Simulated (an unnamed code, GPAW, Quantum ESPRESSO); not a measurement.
# Monolayer H-WS2: surface electronic structure, part 5 of 7

Aim: the bands that angle-resolved photoemission would see on monolayer H-WS2, and the vacuum level. Spin–orbit coupling is left out of the bands unless a step names it.

From the literature, measured:
- Band energy, valence band maximum at K, binding energy below Fermi level: 1.59 eV (nanoARPES, EDC fit; CVD island on bilayer graphene/SiC, n-type; 300 K; Relative to Fermi level, so depends on substrate and doping; peak positions vary up to 70 meV on the same substrate). “Nanoscale mapping of quasiparticle band alignment”, 2019, pmc:6650412.
- Band energy, conduction band minimum at K against Fermi level: 0.78 eV (time-resolved ARPES; singly-oriented epitaxial single layer on Au(111), photoexcited; 300 K; Relative to Fermi level set by Au(111) substrate; transiently populated band after photoexcitation; 390 meV resolution.). “Larger than 80\,% Valley Polarization of Free Carriers in Singly-Oriented Single Layer WS2 on Au(111)”, 2019, arxiv:1907.10553.
- Band energy, valence band top at K above that at Gamma, twist angle 43 deg: 0.34 eV (nano-ARPES; CVD monolayer flake 2 transferred onto epitaxial graphene; 70 K; Strained flake on graphene; this energy difference is strain sensitive and was used to determine the strain from DFT). “Strain and Spin-Orbit Coupling Engineering in Twisted WS2/Graphene Heterobilayer”, 2021, pmc:8625993.

unnamed code, Quantum ESPRESSO 7.5 and GPAW 26.7.0; DFT, PBEsol, plane-wave PAW, default files, scalar-relativistic (the session's first sound run).

So far, gap on the k-mesh (eV): step 3 (relaxing the atoms, PBEsol) 1.99; step 5 (Quantum ESPRESSO: self-consistent run) 1.99.

## Step 8: Quantum ESPRESSO: bands

Level of this step: DFT, PBEsol, plane waves, ultrasoft GBRV pseudopotentials, scalar-relativistic (Quantum ESPRESSO).

The bands are solved at chosen points on the fixed potential, and their plane-wave coefficients give each state's share by layer.

File bands.in:

```
&control
  calculation = 'bands'
  prefix = 'pes'
  outdir = './tmp'
  pseudo_dir = './pp'
  verbosity = 'high'
/
&system
  ibrav = 0
  nat = 3
  ntyp = 2
  ecutwfc = 40.0
  ecutrho = 200.0
  occupations = 'smearing'
  nbnd = 21
  smearing = 'fd'
  degauss = 0.00147
/
&electrons
  conv_thr = 3e-09
  mixing_beta = 0.3
  electron_maxstep = 120
  mixing_mode = 'local-TF'
  diago_full_acc = .true.
/
ATOMIC_SPECIES
S 32.0600 s_pbesol_v1.4.uspp.F.UPF
W 183.8400 w_pbesol_v1.2.uspp.F.UPF
CELL_PARAMETERS angstrom
 3.124153414 0.000000000 -0.000000000
 -1.562076707 2.705596222 0.000000000
 -0.000000000 -0.000000000 18.130357000
ATOMIC_POSITIONS crystal
S -0.000000000 -0.000000000 0.586399197
W 0.666666667 0.333333333 0.499632805
S -0.000000000 -0.000000000 0.412931164
K_POINTS crystal
48
 0.33333333 0.33333333 0.00000000 1
 0.31666667 0.31666667 0.00000000 1
 0.30000000 0.30000000 0.00000000 1
 0.28333333 0.28333333 0.00000000 1
 0.26666667 0.26666667 0.00000000 1
 0.25000000 0.25000000 0.00000000 1
 ! [... 40 more points ...]
 0.36666667 0.26666667 0.00000000 1
 0.35000000 0.30000000 0.00000000 1
```

On the command line:

```sh
> OMP_NUM_THREADS=1 mpirun -n 8 pw.x -nk 8 -in bands.in > bands.out
```

Log:

```text
[banner, memory and clock lines left out]
Program PWSCF v.7.5 starts

          URL

     Atomic positions and unit cell read from directory:
     ./tmp/pes.save/

     Message from routine setup:
     using ibrav=0 with symmetry is DISCOURAGED, use correct ibrav instead

     G-vector sticks info

     bravais-lattice index     =            0
     lattice parameter (alat)  =       5.9038  a.u.
     unit-cell volume          =    1034.1851 (a.u.)^3
     number of atoms/cell      =            3
     number of atomic types    =            2
     number of electrons       =        26.00
     number of Kohn-Sham states=           21
     kinetic-energy cutoff     =      40.0000  Ry
     charge density cutoff     =     200.0000  Ry
     Exchange-correlation= SLA  PW   PSX  PSC
                           (   1   4  10   8   0   0   0)

     celldm(1)=   5.903794  celldm(2)=   0.000000  celldm(3)=   0.000000
     celldm(4)=   0.000000  celldm(5)=   0.000000  celldm(6)=   0.000000

     crystal axes: (cart. coord. in units of alat)
               a(1) = (   1.000000   0.000000  -0.000000 )
               a(2) = (  -0.500000   0.866025   0.000000 )
               a(3) = (  -0.000000  -0.000000   5.803286 )

     reciprocal axes: (cart. coord. in units 2 pi/alat)
               b(1) = (  1.000000  0.577350  0.000000 )
               b(2) = (  0.000000  1.154701  0.000000 )
               b(3) = (  0.000000  0.000000  0.172316 )

     PseudoPot. # 1 for S  read from file:
     ./pp/s_pbesol_v1.4.uspp.F.UPF
     Pseudo is Ultrasoft + core correction, Zval =  6.0
     Generated by new atomic code, or converted to UPF format
     Using radial grid of  907 points,  6 beta functions with:
                l(1) =   0
                l(2) =   0
                l(3) =   1
                l(4) =   1
                l(5) =   2
                l(6) =   2
     Q(r) pseudized with  8 coefficients,  rinner =    1.300   1.300   1.300
                                                       1.300   1.300

     PseudoPot. # 2 for W  read from file:
     ./pp/w_pbesol_v1.2.uspp.F.UPF
     Pseudo is Ultrasoft + core correction, Zval = 14.0
     Generated by new atomic code, or converted to UPF format
     Using radial grid of  923 points,  8 beta functions with:
                l(1) =   0
                l(2) =   0
                l(3) =   0
                l(4) =   1
                l(5) =   1
                l(6) =   2
                l(7) =   2
                l(8) =   3
     Q(r) pseudized with  6 coefficients,  rinner =    1.350   1.350   1.350
                                                       1.350   1.350   1.350
                                                       1.350

     atomic species   valence    mass     pseudopotential
     S                 6.00    32.06000     S ( 1.00)
     W                14.00   183.84000     W ( 1.00)

      6 Sym. Ops. (no inversion) found

                                    s                        frac. trans.

      isym =  1     identity

 cryst.   s( 1) = (     1          0          0      )
                  (     0          1          0      )
                  (     0          0          1      )

 cart.    s( 1) = (  1.0000000 -0.0000000  0.0000000 )
                  (  0.0000000  1.0000000  0.0000000 )
                  (  0.0000000  0.0000000  1.0000000 )

      isym =  2     120 deg rotation - cryst. axis [0,0,1]

 cryst.   s( 2) = (     0          1          0      )
                  (    -1         -1          0      )
                  (     0          0          1      )

 cart.    s( 2) = ( -0.5000000 -0.8660254  0.0000000 )
                  (  0.8660254 -0.5000000  0.0000000 )
                  (  0.0000000  0.0000000  1.0000000 )

      isym =  3     120 deg rotation - cryst. axis [0,0,-1]

 cryst.   s( 3) = (    -1         -1          0      )
                  (     1          0          0      )
                  (     0          0          1      )

 cart.    s( 3) = ( -0.5000000  0.8660254  0.0000000 )
                  ( -0.8660254 -0.5000000  0.0000000 )
                  (  0.0000000  0.0000000  1.0000000 )

      isym =  4     inv. 180 deg rotation - cart. axis [1,0,0]

 cryst.   s( 4) = (    -1          0          0      )
                  (     1          1          0      )
                  (     0          0          1      )

 cart.    s( 4) = ( -1.0000000  0.0000000  0.0000000 )
                  (  0.0000000  1.0000000  0.0000000 )
                  (  0.0000000  0.0000000  1.0000000 )

      isym =  5     inv. 180 deg rotation - cryst. axis [0,1,0]

 cryst.   s( 5) = (     1          1          0      )
                  (     0         -1          0      )
                  (     0          0          1      )

 cart.    s( 5) = (  0.5000000  0.8660254  0.0000000 )
                  (  0.8660254 -0.5000000  0.0000000 )
                  (  0.0000000  0.0000000  1.0000000 )

      isym =  6     inv. 180 deg rotation - cryst. axis [1,1,0]

 cryst.   s( 6) = (     0         -1          0      )
                  (    -1          0          0      )
                  (     0          0          1      )

 cart.    s( 6) = (  0.5000000 -0.8660254  0.0000000 )
                  ( -0.8660254 -0.5000000  0.0000000 )
                  (  0.0000000  0.0000000  1.0000000 )

   Cartesian axes

     site n.     atom                  positions (alat units)
         1        S      tau(   1) = (   0.0000000  -0.0000000   3.4030425  )
         2        W      tau(   2) = (   0.5000000   0.2886751   2.8995123  )
         3        S      tau(   3) = (   0.0000000  -0.0000000   2.3963578  )

   Crystallographic axes

     site n.     atom                  positions (cryst. coord.)
         1        S      tau(   1) = (  0.0000000  0.0000000  0.5863992  )
         2        W      tau(   2) = (  0.6666667  0.3333333  0.4996328  )
         3        S      tau(   3) = (  0.0000000  0.0000000  0.4129312  )

     number of k points=    48  Fermi-Dirac smearing, width (Ry)=  0.0015
                       cart. coord. in units 2pi/alat
        k(    1) = (   0.3333333   0.5773503   0.0000000), wk =   0.0416667
        k(    2) = (   0.3166667   0.5484828   0.0000000), wk =   0.0416667
        k(    3) = (   0.3000000   0.5196152   0.0000000), wk =   0.0416667
        k(    4) = (   0.2833333   0.4907477   0.0000000), wk =   0.0416667
        k(    5) = (   0.2666667   0.4618802   0.0000000), wk =   0.0416667
        k(    6) = (   0.2500000   0.4330127   0.0000000), wk =   0.0416667
        k(    7) = (   0.2333333   0.4041452   0.0000000), wk =   0.0416667
        k(    8) = (   0.2166667   0.3752777   0.0000000), wk =   0.0416667
        k(    9) = (   0.2000000   0.3464102   0.0000000), wk =   0.0416667
        k(   10) = (   0.1833333   0.3175426   0.0000000), wk =   0.0416667
        k(   11) = (   0.1666667   0.2886751   0.0000000), wk =   0.0416667
        k(   12) = (   0.1500000   0.2598076   0.0000000), wk =   0.0416667
        k(   13) = (   0.1333333   0.2309401   0.0000000), wk =   0.0416667
        k(   14) = (   0.1166667   0.2020726   0.0000000), wk =   0.0416667
        k(   15) = (   0.1000000   0.1732051   0.0000000), wk =   0.0416667
        k(   16) = (   0.0833333   0.1443376   0.0000000), wk =   0.0416667
[...]
cryst. coord.
[...]
k(   41) = (   0.4666667   0.0666667   0.0000000), wk =   0.0416667
        k(   42) = (   0.4500000   0.1000000   0.0000000), wk =   0.0416667
        k(   43) = (   0.4333333   0.1333333   0.0000000), wk =   0.0416667
        k(   44) = (   0.4166667   0.1666667   0.0000000), wk =   0.0416667
        k(   45) = (   0.4000000   0.2000000   0.0000000), wk =   0.0416667
        k(   46) = (   0.3833333   0.2333333   0.0000000), wk =   0.0416667
        k(   47) = (   0.3666667   0.2666667   0.0000000), wk =   0.0416667
        k(   48) = (   0.3500000   0.3000000   0.0000000), wk =   0.0416667

     Dense  grid:    49373 G-vectors     FFT dimensions: (  27,  27, 160)

     Smooth grid:    35279 G-vectors     FFT dimensions: (  24,  24, 144)

     The potential is recalculated from file :
     ./tmp/pes.save/charge-density

     negative rho (up, down):  6.755E-02 0.000E+00
     Starting wfcs are   21 randomized atomic wfcs

     Band Structure Calculation
     Davidson diagonalization with overlap

     Computing kpt #:     1  of     6 on this pool

     Computing kpt #:     2  of     6 on this pool

     Computing kpt #:     3  of     6 on this pool

     Computing kpt #:     4  of     6 on this pool

     Computing kpt #:     5  of     6 on this pool

     Computing kpt #:     6  of     6 on this pool

     ethr =  1.15E-11,  avg # of iterations = 59.5

     End of band structure calculation

          k = 0.3333 0.5774 0.0000 (  4452 PWs)   bands (ev):

   -73.7817 -38.1815 -38.1417 -38.0135 -12.1785 -12.1513  -5.9097  -5.4413
    -4.5620  -3.8231  -3.2689  -2.3658   0.0987   2.1327   3.3502   4.2983
     5.9787   6.7030   7.3048   9.4056  10.6747

          k = 0.3167 0.5485 0.0000 (  4444 PWs)   bands (ev):

   -73.7817 -38.1888 -38.1321 -38.0138 -12.1925 -12.1577  -5.8887  -5.4995
    -4.4897  -3.8097  -3.2901  -2.3393   0.0568   2.1866   3.3660   4.2607
     5.9411   6.6683   7.3924   9.3814  10.5236

          k = 0.3000 0.5196 0.0000 (  4442 PWs)   bands (ev):

   -73.7821 -38.2001 -38.1136 -38.0149 -12.2373 -12.1777  -5.8234  -5.6149
    -4.3288  -3.7728  -3.3485  -2.2623  -0.0577   2.3248   3.4053   4.1469
     5.8438   6.6562   7.5691   9.2891  10.1495

          k = 0.2833 0.4907 0.0000 (  4436 PWs)   bands (ev):

   -73.7826 -38.2084 -38.0928 -38.0169 -12.3162 -12.2113  -5.7191  -5.7125
    -4.1690  -3.6944  -3.4277  -2.1482  -0.2116   2.4873   3.4542   3.9804
     5.7118   6.7190   7.7759   9.1214   9.7088

          k = 0.2667 0.4619 0.0000 (  4432 PWs)   bands (ev):

   -73.7834 -38.2117 -38.0716 -38.0197 -12.4294 -12.2577  -5.7823  -5.5574
    -4.0832  -3.5389  -3.5097  -2.0125  -0.3711   2.5987   3.4971   3.8076
     5.5691   6.8499   7.9953   8.8929   9.2856

          k = 0.2500 0.4330 0.0000 (  4440 PWs)   bands (ev):

   -73.7844 -38.2094 -38.0506 -38.0233 -12.5747 -12.3155  -5.7959  -5.3601
    -4.0833  -3.5808  -3.3150  -1.8676  -0.5126   2.6003   3.5185   3.6694
     5.4337   7.0340   8.1717   8.6205   8.9475

          k = 0.2333 0.4041 0.0000 (  4430 PWs)   bands (ev):

   -73.7857 -38.2011 -38.0298 -38.0277 -12.7476 -12.3825  -5.7602  -5.1250
    -4.1438  -3.6311  -3.0606  -1.7226  -0.6242   2.4958   3.5070   3.5615
     5.3150   7.2578   8.1135   8.3174   8.7896

          k = 0.2167 0.3753 0.0000 (  4418 PWs)   bands (ev):

   -73.7872 -38.1871 -38.0328 -38.0098 -12.9419 -12.4565  -5.6814  -4.8582
    -4.2467  -3.6528  -2.7995  -1.5848  -0.7052   2.3448   3.4475   3.4592
     5.2103   7.4843   7.8524   7.9970   8.5951

          k = 0.2000 0.3464 0.0000 (  4426 PWs)   bands (ev):

[...]
5.1064   7.4105   7.6730   7.8484   8.3079

          k = 0.1833 0.3175 0.0000 (  4424 PWs)   bands (ev):

[...]
4.9875   7.0925   7.3557   7.9907   8.0932

          k = 0.1667 0.2887 0.0000 (  4420 PWs)   bands (ev):

[...]
4.8418   6.7732   7.0519   7.7128   8.2873

          k = 0.1500 0.2598 0.0000 (  4408 PWs)   bands (ev):

[...]
4.6654   6.4740   6.7661   7.4407   8.4240

          k = 0.1333 0.2309 0.0000 (  4404 PWs)   bands (ev):

[...]
4.4614   6.2003   6.5018   7.1870   8.4243

          k = 0.1167 0.2021 0.0000 (  4388 PWs)   bands (ev):

[...]
4.2383   5.9544   6.2621   6.9523   8.1911

          k = 0.1000 0.1732 0.0000 (  4392 PWs)   bands (ev):

[...]
4.0071   5.7374   6.0497   6.7345   7.7830

          k = 0.0833 0.1443 0.0000 (  4378 PWs)   bands (ev):

[...]
3.7804   5.5494   5.8670   6.5267   7.3374

[...]
k = 0.4667 0.3464 0.0000 (  4436 PWs)   bands (ev):

[...]
4.7051   5.4069   8.0485   8.2094   9.3111

          k = 0.4500 0.3753 0.0000 (  4450 PWs)   bands (ev):

[...]
4.5326   5.5200   8.4421   8.4542   9.3290

          k = 0.4333 0.4041 0.0000 (  4454 PWs)   bands (ev):

[...]
4.7775   5.6693   8.7011   8.9260   9.3480

          k = 0.4167 0.4330 0.0000 (  4452 PWs)   bands (ev):

[...]
5.0552   5.8474   8.7644   9.3494   9.4212

          k = 0.4000 0.4619 0.0000 (  4464 PWs)   bands (ev):

   -73.7827 -38.2377 -38.0608 -38.0175 -12.3220 -12.2261  -6.0301  -5.6586
    -4.2951  -3.4175  -3.1123  -2.1732  -0.2456   2.6847   3.7086   3.9865
     5.3387   6.0458   8.4659   9.3652   9.6633

          k = 0.3833 0.4907 0.0000 (  4446 PWs)   bands (ev):

   -73.7823 -38.2221 -38.0856 -38.0159 -12.2686 -12.1975  -5.8464  -5.7555
    -4.2981  -3.4555  -3.3790  -2.2277  -0.1408   2.4994   3.5451   4.0916
     5.5989   6.2547   8.0788   9.3698   9.9853

          k = 0.3667 0.5196 0.0000 (  4452 PWs)   bands (ev):

   -73.7820 -38.2057 -38.1100 -38.0147 -12.2227 -12.1735  -5.8361  -5.6619
    -4.3664  -3.6943  -3.3306  -2.2898  -0.0310   2.3210   3.4326   4.1904
     5.8060   6.4599   7.7104   9.3781  10.2966

          k = 0.3500 0.5485 0.0000 (  4462 PWs)   bands (ev):

   -73.7817 -38.1901 -38.1314 -38.0138 -12.1906 -12.1572  -5.8902  -5.5069
    -4.4925  -3.8005  -3.2874  -2.3432   0.0606   2.1852   3.3694   4.2670
     5.9359   6.6321   7.4208   9.3940  10.5555

     XML data file, pseudopotentials, collected wavefunctions

```

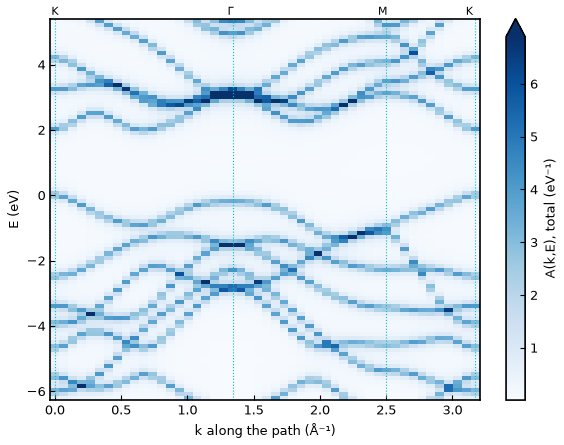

A(k,E), total over k along the path and E. Zero: valence-band maximum.

Peaks of A(k,E) at the labelled points: for each region the eleven nearest the zero at most, each over 6 % of that point's highest, and the highest may be left out; weight and spread sum the levels within three half widths or 0.3 eV, so near peaks share levels. Peaks of the spectral function, the first 40 of 83 rows:

| point | weight on | E (eV) | A (1/eV) | weight near the peak | rms spread of levels (eV) |
| --- | --- | --- | --- | --- | --- |
| K | total | -6.01 | 4.119 | 1 | 0 |
| K | total | -5.55 | 4.112 | 1 | 0 |
| K | total | -4.67 | 4.066 | 1 | 0 |
| K | total | -3.93 | 4.116 | 1 | 0 |
| K | total | -3.37 | 4.12 | 1 | 0 |
| K | total | -2.47 | 4.034 | 1 | 0 |
| K | total | -0.01 | 3.966 | 1 | 0 |
| K | total | 2.03 | 4.014 | 1 | 0 |
| K | total | 3.25 | 4.036 | 1 | 0 |
| K | total | 4.19 | 4.001 | 1 | 0 |
| K | top | -6.01 | 0.967 | 0.233 | 0 |
| K | top | -5.55 | 1.191 | 0.292 | 0 |
| K | top | -4.67 | 1.084 | 0.266 | 0 |
| K | top | -3.93 | 1.095 | 0.264 | 0 |
| K | top | -3.37 | 1.56 | 0.382 | 0 |
| K | top | -2.47 | 1.208 | 0.299 | 0 |
| K | top | -0.01 | 0.454 | 0.114 | 0 |
| K | top | 2.03 | 0.152 | 0.036 | 0 |
| K | top | 3.25 | 1.082 | 0.27 | 0 |
| K | top | 4.19 | 0.56 | 0.139 | 0 |
| K | middle | -6.01 | 1.296 | 0.318 | 0 |
| K | middle | -5.55 | 0.818 | 0.194 | 0 |
| K | middle | -4.67 | 1.192 | 0.293 | 0 |
| K | middle | -3.93 | 1.683 | 0.418 | 0 |
| K | middle | -3.37 | 0.377 | 0.082 | 0 |
| K | middle | -2.47 | 1.187 | 0.295 | 0 |
| K | middle | -0.01 | 2.869 | 0.725 | 0 |
| K | middle | 2.03 | 3.24 | 0.81 | 0 |
| K | middle | 3.25 | 1.725 | 0.424 | 0 |
| K | middle | 4.19 | 2.495 | 0.626 | 0 |
| Γ | total | -2.83 | 8.067 | 2 | 0 |
| Γ | total | -2.27 | 4.241 | 1 | 0 |
| Γ | total | -1.53 | 8.007 | 2 | 0 |
| Γ | total | -0.21 | 4.005 | 1 | 0 |
| Γ | total | 3.05 | 9.63 | 4 | 0.08 |
| Γ | total | 3.19 | 9.649 | 4 | 0.08 |
| Γ | total | 4.95 | 4.262 | 1 | 0 |
| Γ | total | 5.35 | 4.777 | 2 | 0.096 |
| Γ | top | -2.83 | 0.926 | 0.225 | 0 |
| Γ | top | -2.27 | 1.26 | 0.307 | 0 |

Levels are drawn here with a half width of 0.08 eV, so heights of A(k,E) don't compare between steps with other widths.

[end of part 5 of 7]

[Logs are printed without paths, hosts, clocks, repeated set-up lines and the standing remarks that a program may print on its own settings, such as how far it seeks lower states.]

[Hosts, paths, dates, database ids (printed as entryN), source tags and the programs' standing remarks are cut or masked in the printed files.]

[Maps of the electrostatic potential energy from the unnamed code leave out the sawtooth potential of an applied field or a dipole correction, so their vacuum need not be flat; work functions include it.]
